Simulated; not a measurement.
## A series of single points on C

System: C (C222₁, 4 atoms in the cell).
Method: DFT LDA, scalar-relativistic, plane waves, PAW, PAW set soft_1, no spin polarisation.

The 6 runs differ only in the geometry, by an even scaling of the cell at fixed fractional positions. The structure derives from an entry of the Crystallography Open Database.

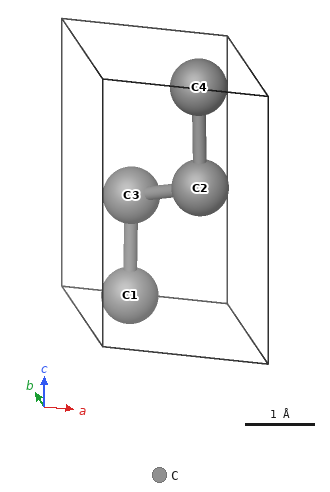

Figure 1. The structure of run 4 (ball-and-stick view of the cell of the calculation, seen at an oblique angle; atoms are numbered from 1 in the order of the input).

## Input of run 4
```yaml
crystal:
  lattice:
    - [2.5037162035, 0.0, 0.0]
    - [-1.2518581017, 2.1682818361, 0.0]
    - [0.0, 0.0, 4.1702396594]
  atoms:
    - { symbol: C, position: [0.328500677, 0.6666666667, 0.0628256308] }
    - { symbol: C, position: [0.671499323, 0.3333333333, 0.5628256308] }
    - { symbol: C, position: [0.3381659897, 0.6666666667, 0.4371743692] }
    - { symbol: C, position: [0.6618340103, 0.3333333333, 0.9371743692] }
basis:
  ecutwfc: 520.0
kpoints:
  mp_grid: { grid: [12, 12, 6] }
hamiltonian:
  xc: lda
  pseudopotentials: { kind: paw, paw: { folder: soft_1 } }
scf:
  occupations: { method: gaussian, width: 0.05 }
output:
  forces: true
  stress: true
  eigenvalues: true
```

Command:
```bash
dft run input.yaml --threads 1 --pin off --max-ram 2048MiB --backend cpu --events-out ev --progress --plain --runs-dir out
```

Run 3 differs from it as follows:
```diff
-    - [2.5037162035, 0.0, 0.0]
-    - [-1.2518581017, 2.1682818361, 0.0]
-    - [0.0, 0.0, 4.1702396594]
+    - [2.4831064202, 0.0, 0.0]
+    - [-1.2415532101, 2.1504332402, 0.0]
+    - [0.0, 0.0, 4.1359115932]
```

## Results, with one run withheld

```tsv
run	volume per atom (Å³)	free energy per atom, from the lowest run given (meV)	pressure (GPa)	gap on the mesh (eV)
1	5.249	16.24	25.93	2.85
2	5.385	0.19	12.24	2.95
3	5.521	?	?	?
4	5.660	0.00	−11.12	3.11
5	5.802	14.50	−21.26	3.19
6	5.946	37.64	−30.29	3.26
```

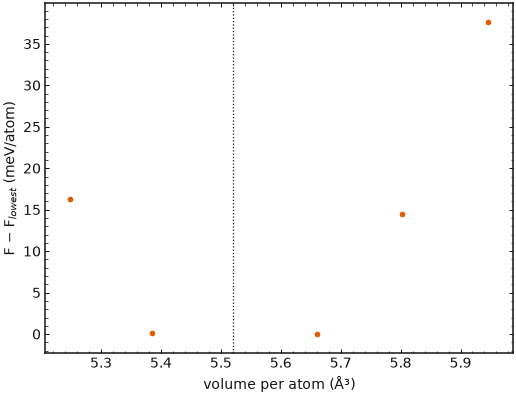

Figure 2. Free energy per atom of the runs given; the dotted line marks run 3.

Estimate the energy of run 3 from the others.

A cubic polynomial in V^(−2/3) (the Birch–Murnaghan form), fitted to the 5 runs given, misses them by at most 0.04 meV per atom. With x = V^(−2/3) − 0.31717 Å⁻², it reads F = −3.3333 − 1052.8 x + 1.7767e+05 x² − 74048 x³ (meV per atom). At run 3 it gives −4.89 meV per atom, and the run itself gives −4.91. The slope of the fit gives a pressure −dF/dV of −0.03 GPa there, and the run prints −0.02 GPa. The fit has its minimum at 5.521 Å³ per atom, where V d²F/dV² gives 468 GPa. Cell shape and fractional positions are held, so this is the stiffness under even scaling; the relaxed bulk modulus wasn't computed. The gap on the mesh goes, without turning, from 2.85 eV in run 1 to 3.26 eV in run 6; run 3 has 3.03 eV. These are gaps of this functional on this mesh, which can miss the band edges; they aren't the measured gap.

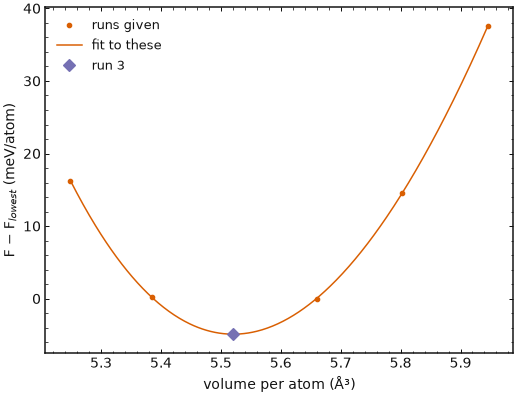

Figure 3. The fit and the withheld run.

## Output, shortened to warnings, some set-up lines, iterations and results (run 3)
```
Warning: [file] the record states the generating functional pbe (its physics header spells it `PBE`), which answers neither for hamiltonian.xc's functional nor for the lda family's — results may be inconsistent (PPs are generated against a specific XC)
Basis set: ecut = 520 eV, 585 PW (Γ)
Symmetry: 4 space group operations
k-points: 172 of 864 (time reversal used)
Initial density: superposition of atomic densities (chi_scale 0.1, normalization cell)
[...]
SCF iter   1: F=—  HF=-973.345057 eV  |F-HF|=—  |Δ(HF+E_count)|=         —  Δρ=1.46e-1  dr2=3.36e0  ethr=3.10e-3  ⟨swp⟩=5.2  Hψ=11133  notcnv=0
SCF iter   2: F=—  HF=-972.041029 eV  |F-HF|=—  |Δ(HF+E_count)|=    1.30e0  Δρ=5.51e-2  dr2=4.20e-1  ethr=3.10e-3  ⟨swp⟩=2.1  Hψ=5447  notcnv=0
SCF iter   3: F=—  HF=-971.886423 eV  |F-HF|=—  |Δ(HF+E_count)|=   1.55e-1  Δρ=5.77e-3  dr2=2.17e-3  ethr=2.62e-3  ⟨swp⟩=2.5  Hψ=4094  notcnv=0
SCF iter   4: F=—  HF=-971.886574 eV  |F-HF|=—  |Δ(HF+E_count)|=   1.51e-4  Δρ=1.14e-4  dr2=6.07e-7  ethr=1.36e-5  ⟨swp⟩=2.0  Hψ=2774  notcnv=0
SCF iter   5: F=—  HF=-971.886578 eV  |F-HF|=—  |Δ(HF+E_count)|=   4.13e-6  Δρ=3.48e-5  dr2=5.89e-8  ethr=6.25e-10  ⟨swp⟩=7.0  Hψ=11304  notcnv=0
SCF iter   6: F=-971.886578 eV  HF=-971.886578 eV  |F-HF|=2.12e-10  |Δ(HF+E_count)|=   4.62e-9  Δρ=3.19e-6  dr2=6.90e-10  ethr=3.68e-10  ⟨swp⟩=2.5  Hψ=6423  notcnv=0
SCF 1 converged in 6 iterations: F = -971.886578 eV  dr2 = 6.90e-10
SCF converged after 6 iterations
Free energy (F): -971.886578 eV
Harris-Foulkes:  -971.886578 eV  (|F-HF|=2.12e-10)
Internal energy: -971.886578 eV  (E = F + TS)
E sigma→0 (E₀):  -971.886578 eV
Fermi energy:    15.398010 eV
--- Per-component energies (eV) ---
  E_band       = 72.138044
  E_kinetic    = 362.777139
  E_local      = -221.924245  (includes V_loc(G=0)·N_el)
  E_nonlocal   = 96.289088
  E_hartree    = 52.603801
  E_xc         = -190.324539
  E_vxc        = -235.729528  (∫ρ·V_xc dr)
  E_paw        = -370.282730  (= ΣΔE_a)
  E_vpaw       = -34.481936  (= ΣTr[D̂ρ^β])
  E_aug_tail   = 0.000005  (compensation charges beyond the density's cutoff)
  E_ewald      = -701.276426
  E_core_change = 0.251330  (= ΣΔE_core)
  E_smearing   = -0.000000  (= −TS)
  E_closure    = 0.000000  (closes the sum)
  Σ components = -971.886578   (vs F -971.886578, Δ=0.00e0)
--- Forces (eV/Å), atoms counted from 1 ---
  atom   1  C      0.14952683     0.00074248     0.00094583
  atom   2  C     -0.14952683    -0.00074248     0.00094583
  atom   3  C     -0.14952683     0.00074248    -0.00094583
  atom   4  C      0.14952683    -0.00074248    -0.00094583
  max |Σ_I F_I| component: 2.78e-17 eV/Å
--- Stress (GPa, compression-positive) ---
       -0.039650      -0.000000       0.000000
       -0.000000       0.012259      -0.000000
        0.000000      -0.000000      -0.025274
  P = ⅓ Tr σ = -0.0176 GPa (-0.176 kbar)
```

Warnings of the run: the PAW datasets were made with another functional.

Run times: 4 timed runs behind this (LDA single point; inputs of 4 atoms) took 6.2 to 7 s of wall time each, on one thread of Arm Neoverse V1. The hosts were shared with other jobs. The program was a development build.
